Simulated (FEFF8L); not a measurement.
# EXAFS of CaFeSO at the Ca K edge

CaFeSO, hexagonal, space group P6₃mc (No. 186); a = 3.752 Å and c = 11.349 Å. The EXAFS of the Ca atoms was computed with FEFF from the structure: scattering paths within 4.8 Å, amplitude factor 1. Left: the oscillations, weighted by k². Right: the size of their Fourier transform over k from 3 to 14.5 1/Å. Ticks at the foot mark the neighbours' distances.

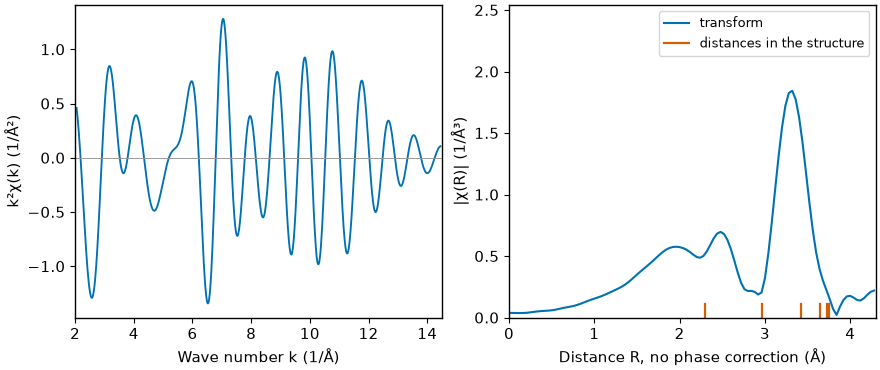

The nearest neighbours are three O at 2.30 Å, three S at 2.97 Å, three Fe at 3.42 Å and one S at 3.64 Å. The transform's peaks needn't stand at these distances: no phase correction is made, shells interfere, scattering over several neighbours adds peaks of its own, and a heavy neighbour alone can give two peaks. The highest peak lies at 3.31 Å. The curves are for 77 K; the thermal damping follows a Debye model with 430 K, an assumed value. As all pairs share one Debye temperature, stiff bonds come out too soft and soft ones too stiff.

The run (FEFF8L, EXAFS paths, CaFeSO, core hole full) took 1.7 s on 1 thread of Arm Neoverse N1, shared host.
